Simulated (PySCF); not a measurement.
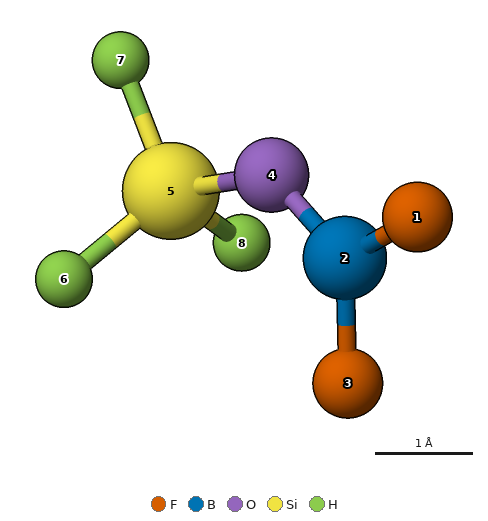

Figure 1. The input geometry (ball-and-stick view, seen at a tilt; atoms are numbered from 1 in the order of the input).

## Run report: BSiH3OF2, single-point calculation

BSiH3OF2, SMILES FB(F)O[SiH3], computed with SVWN5/cc-pVDZ, RKS (PySCF 2.14.0).

The geometry comes from this level: PBE0-D4/def2-TZVP.

## Input file (input.py)
```python
# FB(F)O[SiH3]
from pyscf import gto, dft

system = gto.M(
    atom='''
F    1.644600  -1.936200   1.091800
B    0.585700  -1.261700   0.687700
F   -0.607700  -1.793900   0.922400
O    0.726600  -0.084400   0.064800
Si  -0.345100   1.014900  -0.568200
H   -1.234600   1.517600   0.506100
H    0.469500   2.116500  -1.124900
H   -1.146900   0.370000  -1.635500
''',
    basis='cc-pvdz',
    max_memory=1860,
    verbose=4,
)

myscf = dft.RKS(system)
myscf.xc = 'svwn'
myscf.grids.level = 5
myscf.conv_tol = 1e-10
myscf.kernel()
if not myscf.converged:
    myscf = myscf.newton().run(myscf.mo_coeff, myscf.mo_occ)

etot = myscf.e_tot
print(f'total energy: {etot:.8f} hartree')
```

Machine: 1 thread of Intel Xeon @ 2.70GHz, 189 GiB of memory available, shared host.

Launched with:
```bash
OMP_NUM_THREADS=1 python input.py
```

## What the program printed
```
PySCF version 2.14.0

[INPUT] num. atoms = 8
[INPUT] num. electrons = 48
[INPUT] charge = 0
[INPUT] spin (= nelec alpha-beta = 2S) = 0
[INPUT] symmetry False subgroup None
[INPUT] Mole.unit = angstrom
[INPUT] Symbol           X                Y                Z      unit          X                Y                Z       unit  Magmom
[INPUT]  1 F      1.644600000000  -1.936200000000   1.091800000000 AA    3.107843584460  -3.658887722383   2.063202982800 Bohr   0.0
[INPUT]  2 B      0.585700000000  -1.261700000000   0.687700000000 AA    1.106812591158  -2.384267451364   1.299564655863 Bohr   0.0
[INPUT]  3 F     -0.607700000000  -1.793900000000   0.922400000000 AA   -1.148386565898  -3.389979694857   1.743083377299 Bohr   0.0
[INPUT]  4 O      0.726600000000  -0.084400000000   0.064800000000 AA    1.373075002109  -0.159492884913   0.122454252872 Bohr   0.0
[INPUT]  5 Si    -0.345100000000   1.014900000000  -0.568200000000 AA   -0.652144485587   1.917883043821  -1.073742383978 Bohr   0.0
[INPUT]  6 H     -1.234600000000   1.517600000000   0.506100000000 AA   -2.333055873388   2.867848366640   0.956390391642 Bohr   0.0
[INPUT]  7 H      0.469500000000   2.116500000000  -1.124900000000 AA    0.887226415483   3.999605342642  -2.125752917523 Bohr   0.0
[INPUT]  8 H     -1.146900000000   0.370000000000  -1.635500000000 AA   -2.167326892264   0.699198666089  -3.090647076726 Bohr   0.0

nuclear repulsion = 220.428958592869
number of shells = 34
number of NR pGTOs = 166
number of NR cGTOs = 89
basis = cc-pvdz
ecp = {}

******** <class 'pyscf.dft.rks.RKS'> ********
method = RKS
initial guess = minao
damping factor = 0
level_shift factor = 0
DIIS = <class 'pyscf.scf.diis.CDIIS'>
diis_start_cycle = 1
diis_space = 8
diis_damp = 0
SCF conv_tol = 1e-10
SCF conv_tol_grad = None
SCF max_cycles = 50
direct_scf = True
direct_scf_tol = 1e-13
XC library pyscf.dft.libxc version 7.0.0
    S. Lehtola, C. Steigemann, M. J.T. Oliveira, and M. A.L. Marques.,  SoftwareX 7, 1–5 (2018)
XC functionals = svwn
    P. A. M. Dirac.,  Math. Proc. Cambridge Philos. Soc. 26, 376 (1930)
    F. Bloch.,  Z. Phys. 57, 545 (1929)
    S. H. Vosko, L. Wilk, and M. Nusair.,  Can. J. Phys. 58, 1200 (1980)
radial grids:
    Treutler-Ahlrichs [JCP 102, 346 (1995); DOI:10.1063/1.469408] (M4) radial grids

becke partition: Becke, JCP 88, 2547 (1988); DOI:10.1063/1.454033
pruning grids: <function nwchem_prune>
grids dens level: 5
symmetrized grids: False
atomic radii adjust function: <function treutler_atomic_radii_adjust>
small_rho_cutoff = 0
Set gradient conv threshold to 1e-05
Initial guess from minao.
tot grids = 288064
init E= -588.431711133612
  HOMO = -0.343907024407054  LUMO = -0.0602063619683388  gap/eV = 7.71989
cycle= 1 E= -587.860409249684  delta_E= 0.571  |g|= 0.91  |ddm|=  2.6
  HOMO = -0.164988078108635  LUMO = -0.0145012366687691  gap/eV = 4.09496
cycle= 2 E= -587.393579079094  delta_E= 0.467  |g|= 1.82  |ddm|= 1.66
  HOMO = -0.298257465440652  LUMO = -0.0332515729268081  gap/eV = 7.21118
cycle= 3 E= -587.993797132719  delta_E= -0.6  |g|= 0.239  |ddm|= 1.26
  HOMO = -0.293542118180055  LUMO = -0.0297071416621666  gap/eV = 7.17932
cycle= 4 E= -588.003869098597  delta_E= -0.0101  |g|= 0.0705  |ddm|= 0.183
  HOMO = -0.297094922954566  LUMO = -0.0318101447814714  gap/eV = 7.21877
cycle= 5 E= -588.004647751814  delta_E= -0.000779  |g|= 0.0101  |ddm|= 0.0418
  HOMO = -0.296815879041363  LUMO = -0.0317773348503421  gap/eV = 7.21207
cycle= 6 E= -588.004677751222  delta_E= -3e-05  |g|= 0.00265  |ddm|= 0.0111
  HOMO = -0.296647105583597  LUMO = -0.0315406342198434  gap/eV = 7.21391
cycle= 7 E= -588.004679316047  delta_E= -1.56e-06  |g|= 0.00115  |ddm|= 0.00275
  HOMO = -0.296675145865415  LUMO = -0.031560168514873  gap/eV = 7.21415
cycle= 8 E= -588.004679528021  delta_E= -2.12e-07  |g|= 0.000305  |ddm|= 0.000734
  HOMO = -0.296699936928263  LUMO = -0.0315878195921249  gap/eV = 7.21407
cycle= 9 E= -588.00467954678  delta_E= -1.88e-08  |g|= 5.27e-05  |ddm|= 0.000242
  HOMO = -0.296702952774358  LUMO = -0.0315886776768686  gap/eV = 7.21413
cycle= 10 E= -588.004679547543  delta_E= -7.63e-10  |g|= 7.61e-06  |ddm|= 5.63e-05
  HOMO = -0.296703124229409  LUMO = -0.0315881885532434  gap/eV = 7.21414
cycle= 11 E= -588.004679547552  delta_E= -9.09e-12  |g|= 3.04e-06  |ddm|= 1.28e-05
  HOMO = -0.296702508604182  LUMO = -0.0315881761243268  gap/eV = 7.21413
```

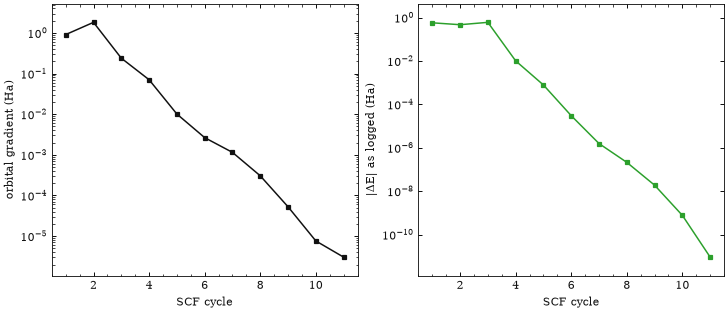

Figure 2. Convergence of the self-consistent field: orbital gradient and size of the energy change against the SCF cycle. The residual comes down, with one marked jump up, by a factor of about 2, at step 2.

```
Extra cycle  E= -588.004679547554  delta_E= -1.82e-12  |g|= 4.73e-06  |ddm|= 6.4e-06
converged SCF energy = -588.004679547554
total energy: -588.00467955 hartree
```

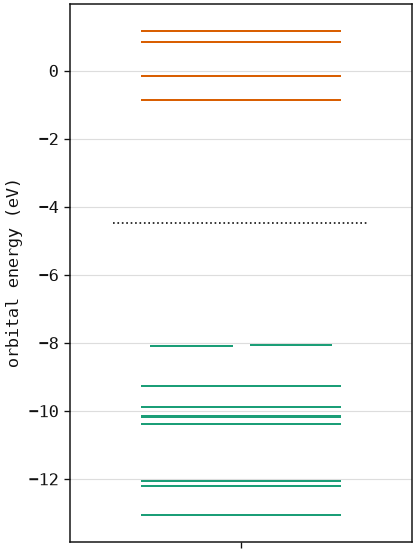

Figure 3. Orbital energies near the frontier; the dotted line parts filled from empty levels, and levels within 0.02 eV of each other stand side by side. Highest filled −8.07 eV, lowest empty −0.86 eV, 7.21 eV apart.

## Key numbers

```json
{"quantity": "outcome", "value": "converged"}
{"quantity": "total energy", "value": "−588.004680 hartree"}
{"quantity": "basis functions", "value": "89"}
{"quantity": "HOMO", "value": "−8.07 eV"}
{"quantity": "LUMO", "value": "−0.86 eV"}
{"quantity": "dipole moment", "value": "1.71 D"}
{"quantity": "wall time", "value": "12 s"}
{"quantity": "peak memory", "value": "0.29 GiB"}
```
